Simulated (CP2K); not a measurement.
System: MnPt₃, space group Pm-3m (No. 221).

Starting cell:
```
Pt Mn
1.0
     3.90000    0.00000    0.00000
     0.00000    3.90000    0.00000
     0.00000    0.00000    3.90000
Pt Mn
3 1
Direct
  0.50000 0.50000 0.00000
  0.50000 0.00000 0.50000
  0.00000 0.50000 0.50000
  0.00000 0.00000 0.00000
```

Method: DFT in Gaussian orbitals with a plane-wave density, collinear spins; energies at scaled volumes of the given cell, shape and fractions fixed, counted from the fit's minimum, third-order Birch-Murnaghan fit (CP2K 2026.2). Level: PBEsol, collinear spin.

k mesh 7×7×7; occupations Fermi–Dirac; smearing width 0.05 eV; potentials GTH PBE with UZH TZVP basis (short range sets on d metals); density cutoff 6803 eV; program settings ngrids 4, basis sets Pt TZVP-MOLOPT-SR-GTH-q18, basis sets Mn TZVP-MOLOPT-SR-GTH-q15, cutoff ry 500 Ry, rel cutoff ry 60 Ry.

Describe the result: the energy and pressure against volume. The volume takes the values 13.94, 14.24, 14.53, 14.83, 15.13, 15.42, 15.72 Å³/atom.

A third-order Birch–Murnaghan fit gives V0 = 14.58 Å³/atom, B0 = 258 GPa and B′ = 5.3. The energy is 24.85 meV/atom at volume 13.94 Å³/atom and 61.09 meV/atom at 15.72 Å³/atom; the lowest computed point is at volume 14.53 Å³/atom (0.12 meV/atom), and no other minimum shows. The pressure falls from 13.01 GPa at volume 13.94 Å³/atom to −15.88 GPa at 15.72 Å³/atom, and changes sign near 14.58 Å³/atom.

```json
{"volume (Å³/atom)": "13.94", "energy (meV/atom)": "24.85", "pressure (GPa)": "13.01"}
{"volume (Å³/atom)": "14.24", "energy (meV/atom)": "6.87", "pressure (GPa)": "6.55"}
{"volume (Å³/atom)": "14.53", "energy (meV/atom)": "0.12", "pressure (GPa)": "0.85"}
{"volume (Å³/atom)": "14.83", "energy (meV/atom)": "3.30", "pressure (GPa)": "-4.17"}
{"volume (Å³/atom)": "15.13", "energy (meV/atom)": "15.20", "pressure (GPa)": "-8.59"}
{"volume (Å³/atom)": "15.42", "energy (meV/atom)": "34.78", "pressure (GPa)": "-12.47"}
{"volume (Å³/atom)": "15.72", "energy (meV/atom)": "61.09", "pressure (GPa)": "-15.88"}
```

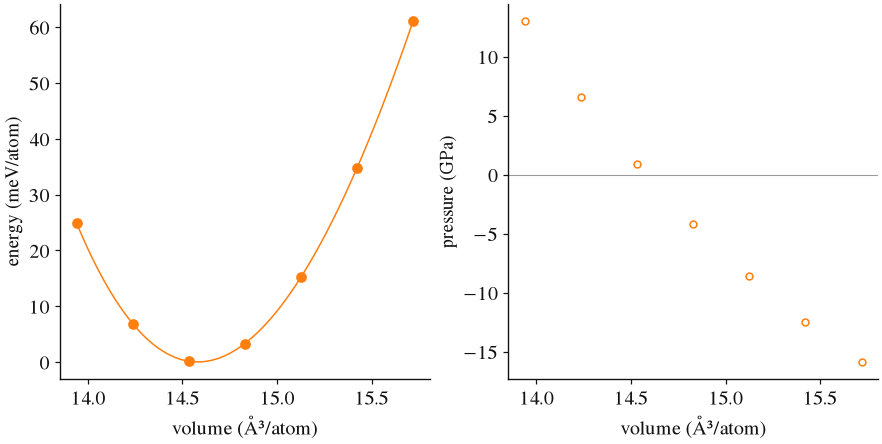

Note: spin-orbit coupling left out, heavy elements.

Run time: the PBEsol equation of state behind this (4 atoms in its input) took 13 min on 2 threads of Intel Xeon Platinum 8259CL (Skylake/Cascade Lake). The host was shared, so the time is rough.
